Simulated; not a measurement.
**SBr (doublet): PBE, BLYP, r2SCAN, B97M-V, PBE0, B3LYP, wB97M-V, B2PLYP over vertical spin and charge gaps, def2-QZVPP**

How well do these functionals follow the top wave-function level for SBr (doublet) over vertical spin and charge gaps?

The runs use an electronic-structure code, Gaussian basis; def2-QZVPP, all electrons in the functionals, frozen cores in the correlation of double hybrids and RPA.

Plan: PBE, BLYP, r2SCAN, B97M-V, PBE0, B3LYP, wB97M-V, B2PLYP, at charge 0, doublet; charge 0, quartet; charge 1, singlet; charge 1, triplet.

8 further runs of the same task are left out: 8 set aside as unsound or not needed.

## Step 1: The geometry

The geometry is a PBE0/def2-TZVP stationary point (not a proven minimum). No spin-orbit coupling is included. The filled d shell of Br may be among the frozen orbitals whatever the setting's name suggests; the logs give the count.

2 atoms, charge 0, spin multiplicity 2.

Atoms are counted from 1 here; the program's logs count them from 0.

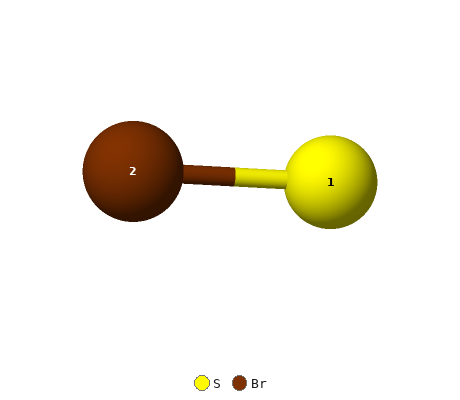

The structure; sulfur yellow, bromine brown; atoms are numbered from 1 in the order of the file.

No dispersion term is added; B97M-V, wB97M-V hold VV10 nonlocal correlation. B3LYP takes the VWN-RPA correlation.

The geometry shown and the zero of energy belong to the point charge 0, doublet. The yardstick, RCCSD(T), and other wave-function levels (R restricted, U unrestricted, valence and pair active spaces) come from earlier runs.

## Step 2: PBE, charge 0, doublet

Contents of in.yaml:

```yaml
crystal:
  periodic: [false, false, false]
  atoms:
    - {symbol: S, position_ang: [0.000000, 0.000000, 0.000000]}
    - {symbol: Br, position_ang: [0.000000, 0.000000, 2.122100]}
basis:
  gaussian: {orbitals: "def2-QZVPP.json"}
magnetization: {spin_polarized: true, initial_magnetization: 1}
hamiltonian: {xc: {name: PBE}}
output: {orbitals: {seedname: orbitals}}
```

Command:

```console
$ dft run in.yaml --threads 1 --pin off --events-out ev --progress --plain --max-ram 2393MiB
```

What it wrote, shortened:

```text
Functional definition: PBE
  name "PBE"
  cite "Perdew, Burke & Ernzerhof, Phys. Rev. Lett. 77, 3865 (1996) doi:10.1103/PhysRevLett.77.3865"
  parent pbe
[...]
797 factors; their error is unknown
[...]
mean field -80867.86995263 eV, -2971.8394065483 hartree, gradient 2.1e-5 eV, S^2 0.753060; 1 other end points of the search recorded, 0 dependent functions left out
reference -80867.86997968 eV, -2971.8394075423 hartree; 26, 25 occupied and 133, 134 virtual orbitals, 797 factors
Total energy: -80867.86997968 eV, -2971.8394075423 hartree
```

It took 9 s on 1 thread of Arm Neoverse V1, shared host; peak memory 0.26 GiB.

From the report: ⟨S²⟩ of the determinant 0.753 (pure doublet: 0.75).

## Step 3: PBE, charge 0, quartet

in.yaml, as its differences from that of step 2:

```diff
@@ -7,3 +7,3 @@
   gaussian: {orbitals: "def2-QZVPP.json"}
-magnetization: {spin_polarized: true, initial_magnetization: 1}
+magnetization: {spin_polarized: true, initial_magnetization: 3}
 hamiltonian: {xc: {name: PBE}}
```

Same command.

What it wrote, shortened:

```text
Functional definition: PBE
  name "PBE"
  cite "Perdew, Burke & Ernzerhof, Phys. Rev. Lett. 77, 3865 (1996) doi:10.1103/PhysRevLett.77.3865"
  parent pbe
[...]
797 factors; their error is unknown
[...]
mean field -80865.56997870 eV, -2971.7548840651 hartree, gradient 3.5e-5 eV, S^2 3.753229; 0 other end points of the search recorded, 0 dependent functions left out
reference -80865.57000717 eV, -2971.7548851116 hartree; 27, 24 occupied and 132, 135 virtual orbitals, 797 factors
Total energy: -80865.57000717 eV, -2971.7548851116 hartree
```

It took 4.1 s on 1 thread of Arm Neoverse V1, shared host.

From the report: ⟨S²⟩ of the determinant 3.753 (pure quartet: 3.75).

From charge 0, doublet: +53.0 kcal/mol.

## Step 4: PBE, charge 1, singlet

in.yaml, as its differences from that of step 3:

```diff
@@ -7,3 +7,4 @@
   gaussian: {orbitals: "def2-QZVPP.json"}
-magnetization: {spin_polarized: true, initial_magnetization: 3}
+total_charge: 1
+magnetization: {spin_polarized: true, initial_magnetization: 0}
 hamiltonian: {xc: {name: PBE}}
```

Same command.

What it wrote, shortened:

```text
Functional definition: PBE
  name "PBE"
  cite "Perdew, Burke & Ernzerhof, Phys. Rev. Lett. 77, 3865 (1996) doi:10.1103/PhysRevLett.77.3865"
  parent pbe
[...]
797 factors; their error is unknown
[...]
mean field -80858.43054177 eV, -2971.4925145975 hartree, gradient 2.4e-5 eV, S^2 1.006127; 8 other end points of the search recorded, 0 dependent functions left out
reference -80858.43057355 eV, -2971.4925157651 hartree; 25, 25 occupied and 134, 134 virtual orbitals, 797 factors
Total energy: -80858.43057355 eV, -2971.4925157651 hartree
```

It took 21 s on 1 thread of Arm Neoverse V1, shared host; peak memory 0.31 GiB.

From the report: ⟨S²⟩ of the determinant 1.006 (pure singlet: 0.00). The determinant is far from a pure spin state, so its energy mixes those of several spin states (harmless only where they are near-degenerate, as at dissociation).

From charge 0, doublet: +217.7 kcal/mol.

## Step 5: PBE, charge 1, triplet

in.yaml, as its differences from that of step 4:

```diff
@@ -8,3 +8,3 @@
 total_charge: 1
-magnetization: {spin_polarized: true, initial_magnetization: 0}
+magnetization: {spin_polarized: true, initial_magnetization: 2}
 hamiltonian: {xc: {name: PBE}}
```

Same command.

What it wrote, shortened:

```text
Functional definition: PBE
  name "PBE"
  cite "Perdew, Burke & Ernzerhof, Phys. Rev. Lett. 77, 3865 (1996) doi:10.1103/PhysRevLett.77.3865"
  parent pbe
[...]
797 factors; their error is unknown
[...]
mean field -80858.68182546 eV, -2971.5017491026 hartree, gradient 3.0e-5 eV, S^2 2.004262; 0 other end points of the search recorded, 0 dependent functions left out
reference -80858.68185774 eV, -2971.5017502889 hartree; 26, 24 occupied and 133, 135 virtual orbitals, 797 factors
Total energy: -80858.68185774 eV, -2971.5017502889 hartree
```

Wall time 3.9 s (1 thread of Arm Neoverse V1, shared host).

From the report: ⟨S²⟩ of the determinant 2.004 (pure triplet: 2.00).

From charge 0, doublet: +211.9 kcal/mol.

## Step 6: BLYP, charge 0, doublet

Contents of in.yaml:

```yaml
crystal:
  periodic: [false, false, false]
  atoms:
    - {symbol: S, position_ang: [0.000000, 0.000000, 0.000000]}
    - {symbol: Br, position_ang: [0.000000, 0.000000, 2.122100]}
basis:
  gaussian: {orbitals: "def2-QZVPP.json"}
magnetization: {spin_polarized: true, initial_magnetization: 1}
hamiltonian: {xc: {name: BLYP}}
```

The command is unchanged.

What it wrote, shortened:

```text
Functional definition: BLYP
  name "BLYP"
  cite "Becke, Phys. Rev. A 38, 3098 (1988) doi:10.1103/PhysRevA.38.3098"
  cite "Lee, Yang & Parr, Phys. Rev. B 37, 785 (1988) doi:10.1103/PhysRevB.37.785"
[...]
797 factors; their error is unknown
[...]
mean field -80883.85840107 eV, -2972.4269711910 hartree, gradient 7.7e-5 eV, S^2 0.752657; 1 other end points of the search recorded, 0 dependent functions left out
reference -80883.85863900 eV, -2972.4269799348 hartree; 26, 25 occupied and 133, 134 virtual orbitals, 797 factors
Total energy: -80883.85863900 eV, -2972.4269799348 hartree
```

It took 9 s on 1 thread of Arm Neoverse V1, shared host; peak memory 0.27 GiB.

From the report: ⟨S²⟩ of the determinant 0.753 (pure doublet: 0.75).

## Step 7: BLYP, charge 0, quartet

in.yaml, as its differences from that of step 6:

```diff
@@ -7,3 +7,3 @@
   gaussian: {orbitals: "def2-QZVPP.json"}
-magnetization: {spin_polarized: true, initial_magnetization: 1}
+magnetization: {spin_polarized: true, initial_magnetization: 3}
 hamiltonian: {xc: {name: BLYP}}
```

Launched as before.

What it wrote, shortened:

```text
Functional definition: BLYP
  name "BLYP"
  cite "Becke, Phys. Rev. A 38, 3098 (1988) doi:10.1103/PhysRevA.38.3098"
  cite "Lee, Yang & Parr, Phys. Rev. B 37, 785 (1988) doi:10.1103/PhysRevB.37.785"
[...]
797 factors; their error is unknown
[...]
mean field -80881.51682573 eV, -2972.3409198845 hartree, gradient 3.1e-5 eV, S^2 3.753233; 0 other end points of the search recorded, 0 dependent functions left out
reference -80881.51706161 eV, -2972.3409285528 hartree; 27, 24 occupied and 132, 135 virtual orbitals, 797 factors
Total energy: -80881.51706161 eV, -2972.3409285528 hartree
```

It took 4.2 s on 1 thread of Arm Neoverse V1, shared host.

From the report: ⟨S²⟩ of the determinant 3.753 (pure quartet: 3.75).

From charge 0, doublet: +54.0 kcal/mol.

## Step 8: BLYP, charge 1, singlet

in.yaml, as its differences from that of step 7:

```diff
@@ -7,3 +7,4 @@
   gaussian: {orbitals: "def2-QZVPP.json"}
-magnetization: {spin_polarized: true, initial_magnetization: 3}
+total_charge: 1
+magnetization: {spin_polarized: true, initial_magnetization: 0}
 hamiltonian: {xc: {name: BLYP}}
```

Same command.

What it wrote, shortened:

```text
Functional definition: BLYP
  name "BLYP"
  cite "Becke, Phys. Rev. A 38, 3098 (1988) doi:10.1103/PhysRevA.38.3098"
  cite "Lee, Yang & Parr, Phys. Rev. B 37, 785 (1988) doi:10.1103/PhysRevB.37.785"
[...]
797 factors; their error is unknown
[...]
mean field -80874.57427712 eV, -2972.0857859289 hartree, gradient 7.3e-5 eV, S^2 1.005379; 10 other end points of the search recorded, 0 dependent functions left out
reference -80874.57453007 eV, -2972.0857952246 hartree; 25, 25 occupied and 134, 134 virtual orbitals, 797 factors
Total energy: -80874.57453007 eV, -2972.0857952246 hartree
```

It took 30 s on 1 thread of Arm Neoverse V1, shared host; peak memory 0.33 GiB.

From the report: ⟨S²⟩ of the determinant 1.005 (pure singlet: 0.00). The determinant is far from a pure spin state, so its energy mixes those of several spin states (harmless only where they are near-degenerate, as at dissociation).

From charge 0, doublet: +214.1 kcal/mol.

## Step 9: BLYP, charge 1, triplet

in.yaml, as its differences from that of step 8:

```diff
@@ -8,3 +8,3 @@
 total_charge: 1
-magnetization: {spin_polarized: true, initial_magnetization: 0}
+magnetization: {spin_polarized: true, initial_magnetization: 2}
 hamiltonian: {xc: {name: BLYP}}
```

The command is unchanged.

What it wrote, shortened:

```text
Functional definition: BLYP
  name "BLYP"
  cite "Becke, Phys. Rev. A 38, 3098 (1988) doi:10.1103/PhysRevA.38.3098"
  cite "Lee, Yang & Parr, Phys. Rev. B 37, 785 (1988) doi:10.1103/PhysRevB.37.785"
[...]
797 factors; their error is unknown
[...]
mean field -80874.80095965 eV, -2972.0941163583 hartree, gradient 3.3e-5 eV, S^2 2.003843; 0 other end points of the search recorded, 0 dependent functions left out
reference -80874.80121265 eV, -2972.0941256557 hartree; 26, 24 occupied and 133, 135 virtual orbitals, 797 factors
Total energy: -80874.80121265 eV, -2972.0941256557 hartree
```

Run time: 4.6 s. Hardware: 1 thread of Arm Neoverse V1, shared host.

From the report: ⟨S²⟩ of the determinant 2.004 (pure triplet: 2.00).

From charge 0, doublet: +208.9 kcal/mol.

## Step 10: r2SCAN, charge 0, doublet

Contents of in.yaml:

```yaml
crystal:
  periodic: [false, false, false]
  atoms:
    - {symbol: S, position_ang: [0.000000, 0.000000, 0.000000]}
    - {symbol: Br, position_ang: [0.000000, 0.000000, 2.122100]}
basis:
  gaussian: {orbitals: "def2-QZVPP.json"}
magnetization: {spin_polarized: true, initial_magnetization: 1}
hamiltonian: {xc: {name: r2SCAN}}
```

Same command.

What it wrote, shortened:

```text
Functional definition: r2SCAN
  name "r2SCAN"
  cite "Furness, Kaplan, Ning, Perdew & Sun, J. Phys. Chem. Lett. 11, 8208 (2020) doi:10.1021/acs.jpclett.0c02405"
  cite "Furness, Kaplan, Ning, Perdew & Sun, J. Phys. Chem. Lett. 11, 9248 (2020) doi:10.1021/acs.jpclett.0c03077"
  parent r2scan
[...]
797 factors; their error is unknown
[...]
mean field -80881.63641514 eV, -2972.3453147143 hartree, gradient 3.7e-5 eV, S^2 0.756858; 1 other end points of the search recorded, 0 dependent functions left out
reference -80881.63642570 eV, -2972.3453151022 hartree; 26, 25 occupied and 133, 134 virtual orbitals, 797 factors
Total energy: -80881.63642570 eV, -2972.3453151022 hartree
```

It took 18 s on 1 thread of Arm Neoverse V1, shared host; peak memory 0.28 GiB.

From the report: ⟨S²⟩ of the determinant 0.757 (pure doublet: 0.75).

## Step 11: r2SCAN, charge 0, quartet

in.yaml, as its differences from that of step 10:

```diff
@@ -7,3 +7,3 @@
   gaussian: {orbitals: "def2-QZVPP.json"}
-magnetization: {spin_polarized: true, initial_magnetization: 1}
+magnetization: {spin_polarized: true, initial_magnetization: 3}
 hamiltonian: {xc: {name: r2SCAN}}
```

Same command.

What it wrote, shortened:

```text
Functional definition: r2SCAN
  name "r2SCAN"
  cite "Furness, Kaplan, Ning, Perdew & Sun, J. Phys. Chem. Lett. 11, 8208 (2020) doi:10.1021/acs.jpclett.0c02405"
  cite "Furness, Kaplan, Ning, Perdew & Sun, J. Phys. Chem. Lett. 11, 9248 (2020) doi:10.1021/acs.jpclett.0c03077"
  parent r2scan
[...]
797 factors; their error is unknown
[...]
mean field -80879.37245360 eV, -2972.2621156621 hartree, gradient 7.4e-5 eV, S^2 3.757482; 0 other end points of the search recorded, 0 dependent functions left out
reference -80879.37246423 eV, -2972.2621160529 hartree; 27, 24 occupied and 132, 135 virtual orbitals, 797 factors
Total energy: -80879.37246423 eV, -2972.2621160529 hartree
```

It took 13 s on 1 thread of Arm Neoverse V1, shared host.

From the report: ⟨S²⟩ of the determinant 3.757 (pure quartet: 3.75).

From charge 0, doublet: +52.2 kcal/mol.

## Step 12: r2SCAN, charge 1, singlet

in.yaml, as its differences from that of step 11:

```diff
@@ -7,3 +7,4 @@
   gaussian: {orbitals: "def2-QZVPP.json"}
-magnetization: {spin_polarized: true, initial_magnetization: 3}
+total_charge: 1
+magnetization: {spin_polarized: true, initial_magnetization: 0}
 hamiltonian: {xc: {name: r2SCAN}}
```

The command is unchanged.

What it wrote, shortened:

```text
Functional definition: r2SCAN
  name "r2SCAN"
  cite "Furness, Kaplan, Ning, Perdew & Sun, J. Phys. Chem. Lett. 11, 8208 (2020) doi:10.1021/acs.jpclett.0c02405"
  cite "Furness, Kaplan, Ning, Perdew & Sun, J. Phys. Chem. Lett. 11, 9248 (2020) doi:10.1021/acs.jpclett.0c03077"
  parent r2scan
[...]
797 factors; their error is unknown
[...]
mean field -80872.07039098 eV, -2971.9937698104 hartree, gradient 7.8e-5 eV, S^2 1.013605; 6 other end points of the search recorded, 0 dependent functions left out
reference -80872.07040313 eV, -2971.9937702567 hartree; 25, 25 occupied and 134, 134 virtual orbitals, 797 factors
Total energy: -80872.07040313 eV, -2971.9937702567 hartree
```

Wall time 84 s (1 thread of Arm Neoverse V1, shared host); peak memory 0.37 GiB.

From the report: ⟨S²⟩ of the determinant 1.014 (pure singlet: 0.00). The determinant is far from a pure spin state, so its energy mixes those of several spin states (harmless only where they are near-degenerate, as at dissociation).

From charge 0, doublet: +220.6 kcal/mol.

## Step 13: r2SCAN, charge 1, triplet

in.yaml, as its differences from that of step 12:

```diff
@@ -8,3 +8,3 @@
 total_charge: 1
-magnetization: {spin_polarized: true, initial_magnetization: 0}
+magnetization: {spin_polarized: true, initial_magnetization: 2}
 hamiltonian: {xc: {name: r2SCAN}}
```

Launched as before.

What it wrote, shortened:

```text
Functional definition: r2SCAN
  name "r2SCAN"
  cite "Furness, Kaplan, Ning, Perdew & Sun, J. Phys. Chem. Lett. 11, 8208 (2020) doi:10.1021/acs.jpclett.0c02405"
  cite "Furness, Kaplan, Ning, Perdew & Sun, J. Phys. Chem. Lett. 11, 9248 (2020) doi:10.1021/acs.jpclett.0c03077"
  parent r2scan
[...]
797 factors; their error is unknown
[...]
mean field -80872.36915193 eV, -2972.0047490726 hartree, gradient 8.3e-5 eV, S^2 2.009641; 0 other end points of the search recorded, 0 dependent functions left out
reference -80872.36916413 eV, -2972.0047495212 hartree; 26, 24 occupied and 133, 135 virtual orbitals, 797 factors
Total energy: -80872.36916413 eV, -2972.0047495212 hartree
```

Wall time 12 s (1 thread of Arm Neoverse V1, shared host).

From the report: ⟨S²⟩ of the determinant 2.010 (pure triplet: 2.00).

From charge 0, doublet: +213.7 kcal/mol.

(Part 1 of 3 ends here.)
